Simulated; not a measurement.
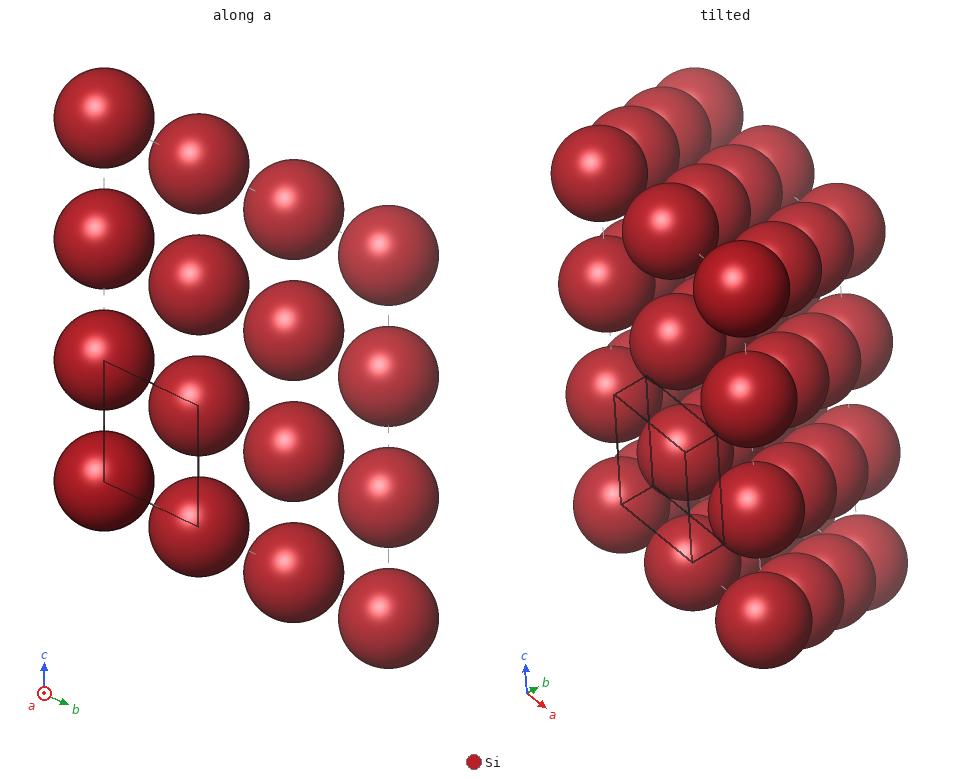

An orthographic space-filling view of the structure, along the a axis and slightly off an axis. The solid frame is a single simulation cell within a 2×3×3 block.

Input deck:
```yaml
crystal:
  lattice:
    - [-1.6919915272, 1.6919915272, 1.32032985]
    - [1.6919915272, -1.6919915272, 1.32032985]
    - [1.6919915272, 1.6919915272, -1.32032985]
  atoms:
    - { symbol: Si, position: [0.0, 0.0, 0.0] }
basis:
  ecutwfc: 420
kpoints:
  mp_grid: { grid: [22, 22, 22] }
hamiltonian:
  xc: lda
scf:
  occupations: { method: gaussian, width: 0.15 }
output:
  forces: true
  stress: true
  eigenvalues: true
```
Run as:
```sh
dft run input.yaml --threads 1 --pin off --max-ram 2560MiB --backend cpu --events-out ev --progress --plain --runs-dir out
```

The calculation used DFT LDA, scalar-relativistic, plane waves, PAW, with E_cut = 420 eV, Brillouin-zone sampling on a 22×22×22 mesh, Gaussian smearing of 0.15 eV, no spin polarisation.

### What is the band gap, if any?

A metal: bands cross the Fermi level.

### What pressure does the calculation give for this cell?

The computed pressure is -6.4 GPa (stretched: it would shrink).

Origin of the cell: a structure listed in the Materials Project. The cell was then strained or its atoms displaced on purpose. It went into a calculation with the program.

At this level of theory the cell isn't at rest (stretched, at -6 GPa), so its distances can differ from those at equilibrium, the more so the softer the solid.

The LDA single point behind this took 4.1 s of wall time on one thread of Intel Xeon Platinum 8488C (Sapphire Rapids), with a peak memory of 0.4 GiB. The host was shared, so the time is rough. The program was a development build.
